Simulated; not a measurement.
# Single-point calculation of C

System: C (P1, 12 atoms in the cell).
Method: DFT r2SCAN, scalar-relativistic, plane waves, PAW, no spin polarisation.

The structure derives from an entry of the Crystallography Open Database. It belongs to a series of runs on one base structure; here: all atoms moved at random, sigma 0.05 A a component, cell strained at random, sigma 0.06. Figures and captions count atoms from 1; the log counts them from 0 in places.

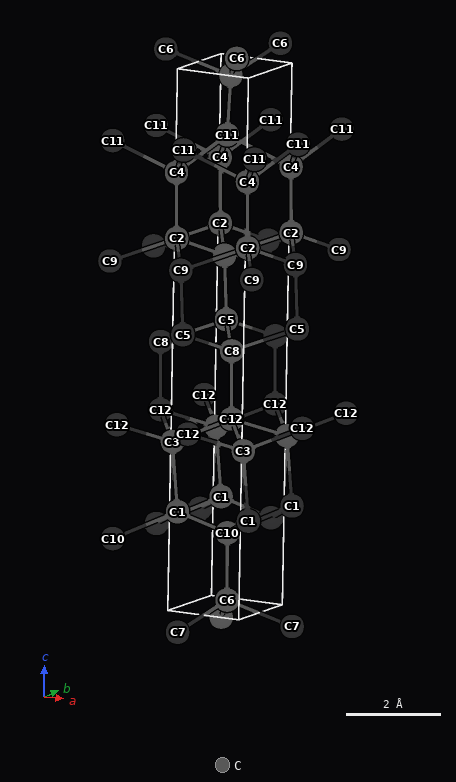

Fig. 1: The input geometry (ball-and-stick view of the cell of the calculation, seen slightly off an axis; neighbours outside the cell are drawn fainter; atoms are numbered from 1 in the order of the input). An atom can appear more than once, as a periodic image.

Input:
```yaml
crystal:
  lattice:
    - [2.6164103542, 0.0357958084, 0.0242506353]
    - [-1.2772050976, 2.0084983619, 0.0552407049]
    - [0.1196107418, 0.3836695539, 11.6049476114]
  atoms:
    - { symbol: C, position: [0.087523082, 0.0398912644, 0.1826019252] }
    - { symbol: C, position: [0.0182422596, 0.0223969788, 0.6864083609] }
    - { symbol: C, position: [0.0023923567, 0.0332366812, 0.3109024199] }
    - { symbol: C, position: [0.0143027095, -0.0023125881, 0.8087925828] }
    - { symbol: C, position: [0.3381525657, 0.6790776246, 0.5237485731] }
    - { symbol: C, position: [0.6457639959, 0.3041511946, 0.0218071768] }
    - { symbol: C, position: [0.3353655375, 0.6854818259, 0.9743728387] }
    - { symbol: C, position: [0.6496002431, 0.2986433109, 0.4820529017] }
    - { symbol: C, position: [0.3078858276, 0.6572061194, 0.6427168503] }
    - { symbol: C, position: [0.6305344845, 0.3080290277, 0.1455526067] }
    - { symbol: C, position: [0.3136704958, 0.6604553518, 0.864998241] }
    - { symbol: C, position: [0.6565664421, 0.3137432088, 0.3560455229] }
basis:
  ecutwfc: 500
kpoints:
  mp_grid: { grid: [12, 12, 2] }
hamiltonian:
  xc: r2scan
scf:
  occupations: { method: gaussian, width: 0.05 }
output:
  forces: true
  stress: true
  eigenvalues: true
  write_density: true
  write_potential: true
  elf: true
  volumetric_format: npy
```

Machine: 2 threads of Arm Neoverse V2, 24 GiB of memory available, shared host.

Launch command:
```bash
dft run input.yaml --threads 2 --pin off --max-ram 5120MiB --backend cpu --events-out ev --progress --plain --runs-dir out
```

What the program printed:
```
Engine: dft, aarch64-unknown-linux-gnu
Pseudopotentials: kind: paw
Pseudopotential: C, paw, valence charge 4, recommended cutoff 500 eV (meta_gga), C.paw
Functional definition: r2SCAN
  parameter k0 = 0.174
  parameter k1 = 0.065
  parameter a1 = 4.9479
  exchange = r2scan_x(k0 = k0, k1 = k1, a1 = a1)
  correlation = r2scan_c
Crystal: 12 atoms, lattice volume = 61.442 Å³
Basis set: ecut = 500 eV, 1585 PW (Γ), exchange–correlation on 80×72×360 points (64 copies of the dense FFT grid, shifted against one another)
Bands: 36, of which v1, the nominal top of the filled ones, is band 24 counted from 1 (23 counted from 0)
Symmetry: 1 space group operations
Space group: P1 (ITA 1), of the structure as read, at distance tolerance 3.9e-5 Å
k-points: 148 of 288 (time reversal used)
Non-local potential: C, projectors of the file, l = 0: 2, l = 1: 2, l = 2: 1
PAW form: soft (Blöchl's): semilocal exchange-correlation on the pseudo side does not see the compensation charge
PAW frozen core: C, regenerated for the run's functional (the file was generated under x = pbe(κ = 0.804, μ = 0.2195149727645171), c = pbe(β = 0.06672455060314922))
PAW one-centre angular grid: C, 302 points (default); XC on 239 of its mesh's 2573 points in the sphere
Initial density: superposition of atomic densities (neutral atoms: chi_scale 0, normalization atom), corrected by the library's trained network
Initial wavefunctions: pseudopotential atomic-orbital guess
Functional: x = r2scan, c = r2scan; τ floored in thin density (d = 2e-4 eV/Å³)
SCF iter   1: F=—  HF=-3010.453907 eV  |F-HF|=—  |Δ(HF+E_count)|=         —  Δρ=1.27e-2  dr2=6.89e-2  dr2_τ=3.33e0  ethr=1.77e-3  ⟨swp⟩=6.1  Hψ=26137  notcnv=0  defer=221
preconditioner: auto → none  [insulator: Δε(μ)=0.065 eV  Ē_g=18.659 eV  σ=0.050 eV  W_gap=0.63  n_scr=8 (ndim 8)  ℏωp=32.8 eV  f_vac=0.000  D(μ)=0.45/eV (n_scr^D=4)  ε∞_Penn≈4.1]
SCF iter   2: F=—  HF=-3010.805957 eV  |F-HF|=—  |Δ(HF+E_count)|=   3.52e-1  Δρ=8.07e-3  dr2=8.12e-2  dr2_τ=2.22e-3  ethr=1.44e-4  ⟨swp⟩=3.0  Hψ=11662  notcnv=0  defer=884
SCF iter   3: F=—  HF=-3010.799646 eV  |F-HF|=—  |Δ(HF+E_count)|=   6.31e-3  Δρ=5.40e-3  dr2=4.45e-2  dr2_τ=1.05e-3  ethr=1.44e-4  ⟨swp⟩=3.5  Hψ=8130  notcnv=0  defer=884
SCF iter   4: F=—  HF=-3010.794747 eV  |F-HF|=—  |Δ(HF+E_count)|=   4.90e-3  Δρ=2.58e-3  dr2=6.72e-3  dr2_τ=2.13e-4  ethr=9.28e-5  ⟨swp⟩=1.2  Hψ=6483  notcnv=0  defer=867
SCF iter   5: F=—  HF=-3010.793769 eV  |F-HF|=—  |Δ(HF+E_count)|=   9.77e-4  Δρ=8.57e-4  dr2=7.93e-4  dr2_τ=3.10e-5  ethr=1.40e-5  ⟨swp⟩=2.0  Hψ=6662  notcnv=0  defer=867
SCF iter   6: F=—  HF=-3010.793699 eV  |F-HF|=—  |Δ(HF+E_count)|=   7.08e-5  Δρ=3.24e-4  dr2=5.99e-5  dr2_τ=5.62e-6  ethr=1.65e-6  ⟨swp⟩=2.1  Hψ=6386  notcnv=0  defer=865
SCF iter   7: F=—  HF=-3010.793700 eV  |F-HF|=—  |Δ(HF+E_count)|=   1.51e-6  Δρ=1.68e-4  dr2=6.92e-6  dr2_τ=6.83e-7  ethr=1.25e-7  ⟨swp⟩=2.5  Hψ=6971  notcnv=0  defer=878
SCF iter   8: F=—  HF=-3010.793704 eV  |F-HF|=—  |Δ(HF+E_count)|=   3.69e-6  Δρ=4.67e-5  dr2=4.81e-7  dr2_τ=6.31e-8  ethr=1.44e-8  ⟨swp⟩=2.6  Hψ=7856  notcnv=0  defer=878
SCF iter   9: F=-3010.793704 eV  HF=-3010.793704 eV  |F-HF|=6.54e-9  |Δ(HF+E_count)|=   4.09e-7  Δρ=1.25e-5  dr2=5.60e-8  dr2_τ=7.38e-9  ethr=2.08e-10  ⟨swp⟩=16.1  Hψ=40367  notcnv=0
SCF 1 converged in 9 iterations: F = -3010.793704 eV  dr2 = 5.60e-8
  greatest PAW one-centre occupation: 0.707 electrons in one spin orbital (limit 2), on the C atom at site 6 (counted from 0), in its partial waves of l = 0
```

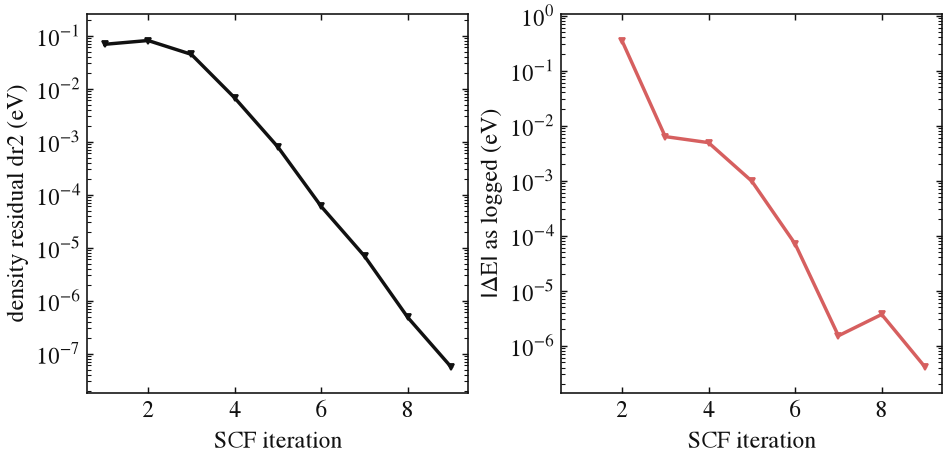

Fig. 2: Convergence of the self-consistent field: density residual dr2 and size of the energy change against the SCF iteration. The residual falls almost steadily, with no more than small rises.

```
SCF converged after 9 iterations
Free energy (F): -3010.793704 eV
Harris-Foulkes:  -3010.793704 eV  (|F-HF|=6.54e-9)
Internal energy: -3010.792945 eV  (E = F + TS)
E sigma→0 (E₀):  -3010.793325 eV
Entropy (-TS):   -0.000759 eV (-0.063 meV/atom)
Fermi energy:    16.544512 eV
--- Per-component energies (eV) ---
  E_band       = 237.620559
  E_kinetic    = 1158.880128
  E_local      = -722.398241  (includes V_loc(G=0)·N_el)
  E_nonlocal   = 329.649325
  E_hartree    = 163.453891
  E_xc         = -587.836494
  E_vxc        = -813.440464  (∫ρ·V_xc dr)
  E_paw        = -1213.758809  (= ΣΔE_a)
  E_vpaw       = -85.122030  (= ΣTr[D̂ρ^β])
  E_aug_tail   = 0.000061  (compensation charges beyond the density's cutoff)
  E_vtau       = 43.143968  (kinetic-family band-sum trace: ∫τ·v_τ [+ j·A + Jᵃ·Aᵃ] dr)
  E_ewald      = -2138.485522
  E_core_change = -0.297285  (= ΣΔE_core)
  E_smearing   = -0.000759  (= −TS)
  E_closure    = 0.000000  (closes the sum)
  Σ components = -3010.793704   (vs F -3010.793704, Δ=0.00e0)
--- Forces (eV/Å), atoms counted from 1 ---
  atom   1  C    -11.45044845    -6.84172652     5.16224610
  atom   2  C     -0.97190469    -4.75288692     0.30086644
  atom   3  C      2.52524286    -2.64263704     1.09856609
  atom   4  C     -1.55229857     0.31359256     6.03726148
  atom   5  C      0.19027323    -7.02411876    -1.41187723
  atom   6  C     -0.09643859     4.02418937    -1.42241262
  atom   7  C      0.18190166    -3.89853221     9.86141297
  atom   8  C     -0.31221143     7.26889435    -2.38902518
  atom   9  C      1.30488468     4.20732303     2.18321410
  atom  10  C     10.04012392     6.60598997    -4.11547202
  atom  11  C      1.38057802    -0.29785677   -14.13656578
  atom  12  C     -1.23966039     3.03780680    -1.16824563
  max |Σ_I F_I| component: 4.23e-5 eV/Å
--- Stress (GPa, compression-positive) ---
       -9.210068     -11.188470     -15.260098
      -11.188471     113.997556     -40.271134
      -15.260101     -40.271133     131.511206
  P = ⅓ Tr σ = 78.7662 GPa (787.662 kbar)
--- Band table (eV; the first three rows and the last of 148) ---
  k-point 0: bands = ["-9.1218", "-8.4571", "-7.9458", "-5.7223", "-5.2408", "-1.6701", "-0.4995", "4.3955", "4.7359", "8.7692", "9.8831", "10.8573", "11.0451", "11.7837", "12.0693", "12.3390", "12.4882", "13.6026", "14.1183", "14.4878", "14.8070", "15.2590", "16.3501", "17.4909", "18.1106", "18.4159", "20.1475", "20.7958", "20.9630", "21.5978", "21.7830", "22.0887", "22.6218", "23.2746", "23.9411", "24.5968"]
  k-point 1: bands = ["-8.9355", "-8.8807", "-7.2414", "-6.8342", "-3.8000", "-3.2324", "1.4897", "1.8401", "7.3084", "7.6996", "9.0535", "10.7699", "11.7198", "11.8210", "11.9268", "12.3509", "12.9505", "13.6690", "13.9498", "14.2943", "14.8976", "15.3126", "16.1478", "17.3472", "18.2831", "18.5385", "19.9428", "20.8502", "21.0364", "21.6253", "21.8097", "22.0588", "22.4956", "23.3467", "23.9240", "24.6706"]
  k-point 2: bands = ["-8.9166", "-8.2605", "-7.7347", "-5.5504", "-5.0159", "-1.5136", "-0.2909", "4.4194", "4.9607", "8.4544", "9.6129", "10.3558", "10.7625", "11.1181", "11.4761", "11.8462", "12.0746", "12.7760", "13.4383", "14.0735", "14.3202", "14.7437", "15.7027", "16.7711", "18.1388", "18.8439", "20.3377", "20.9630", "21.3776", "21.8340", "22.0931", "22.5256", "23.2693", "23.6513", "24.2808", "24.9715"]
  k-point 147: bands = ["-3.6171", "-3.5422", "-2.8484", "-2.4763", "-0.8975", "-0.5755", "0.0250", "0.4958", "2.4444", "2.5331", "3.0963", "3.3409", "6.2471", "7.0511", "7.1640", "7.6670", "8.2936", "8.9103", "9.7533", "10.0113", "10.9604", "11.2551", "12.4536", "13.5215", "18.7372", "20.3544", "20.8131", "21.5502", "21.8061", "22.3945", "23.3073", "24.3678", "24.5366", "25.6655", "26.5349", "27.0048"]
```

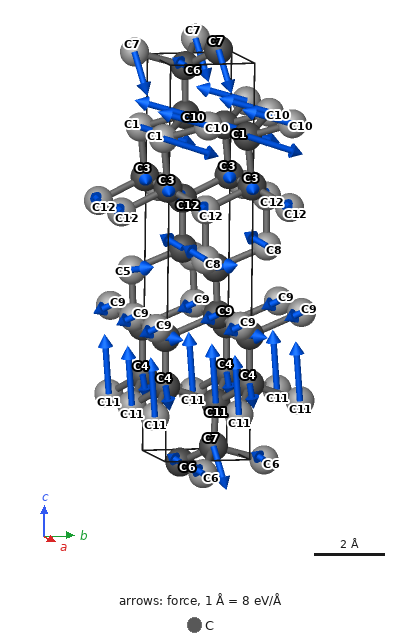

Fig. 3: Forces on the atoms as blue arrows (ball-and-stick view of the cell of the calculation, set on other vectors, seen slightly off an axis; neighbours outside the cell are drawn fainter; atoms are numbered from 1 in the order of the input). The largest act on C1 (14.30 eV/Å); C11 (14.21 eV/Å); C10 (12.70 eV/Å); C7 (10.61 eV/Å), among others. The geometry is not a stationary point of this energy.

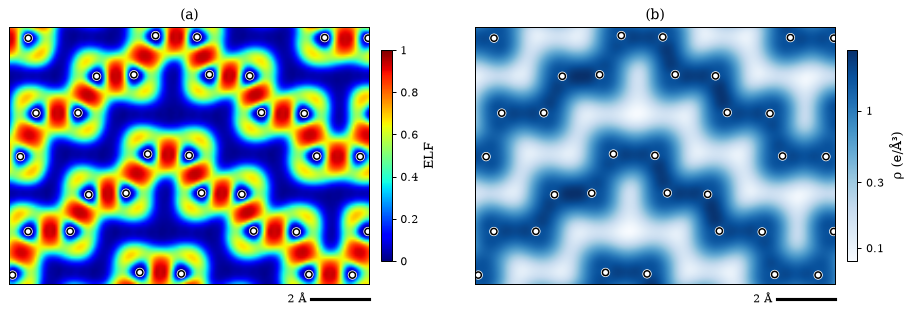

Fig. 4: (a) ELF; (b) valence electron density on the (11̄0) plane of the conventional cell. Circles mark the nuclei in the plane (C). The section cuts through C sites. C–C (1.28 Å): ρ is about 2.8 e/Å³ halfway, a local maximum along the line; the ELF peaks at about 0.95 between the atoms (inside overlapping PAW spheres, so only a guide); a multiple bond by its length, whose ELF region spreads away from the axis. C–C (1.32 Å): ρ is about 2.6 e/Å³ halfway, a local maximum along the line; the ELF peaks at about 0.95 between the atoms (inside overlapping PAW spheres, so only a guide); a multiple bond by its length, whose ELF region spreads away from the axis. C–C (1.42 Å): the density is about 2.1 e/Å³ at the midpoint; the ELF peaks at about 0.95 between the atoms, which marks localised, shared-pair bonding. C–C (1.46 Å): ρ at the midpoint is about 1.9 e/Å³; the ELF peaks at about 0.95 between the atoms, which marks a shared electron pair. Away from the nuclei the density in this plane falls to 0.08 e/Å³ at its lowest. In a PAW calculation such maps are meaningful between the atoms, not at the nuclei.

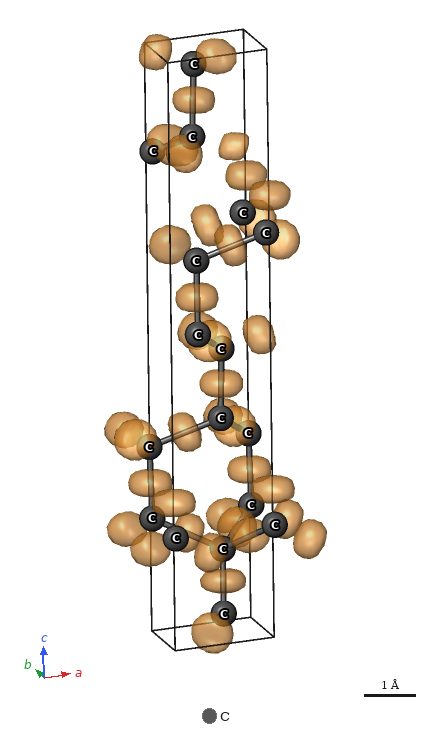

Fig. 5: Isosurface of the electron localisation function at 0.8 (orange), seen slightly off an axis. Core shells and regions of very low density are left out. Sticks mark near contacts. The outline is the cell set on symmetry axes. The ELF exceeds this value in 24 regions between bonded C–C atoms (shared pairs), counted in one cell of 12 atoms. Along the contacts the grid gives the following. C–C (1.27 Å): the ELF peaks at about 0.95 between the atoms (inside overlapping PAW spheres, so only a guide); a double or triple bond. C–C (1.32 Å): the ELF peaks at about 0.95 between the atoms (inside overlapping PAW spheres, so only a guide); a double or triple bond.

Results in brief:

```json
{"quantity": "outcome", "value": "converged"}
{"quantity": "space group (tolerance 0.01 Å)", "value": "P1 (1)"}
{"quantity": "electrons treated", "value": "48"}
{"quantity": "free energy", "value": "−3010.7937 eV"}
{"quantity": "Fermi energy", "value": "16.545 eV"}
{"quantity": "gap on the k-point mesh", "value": "none (metallic)"}
{"quantity": "pressure", "value": "78.77 GPa"}
{"quantity": "largest force (length of the vector)", "value": "14.303 eV/Å"}
{"quantity": "wall time", "value": "42 s (CPU time 83 s)"}
{"quantity": "peak memory", "value": "0.63 GiB"}
```
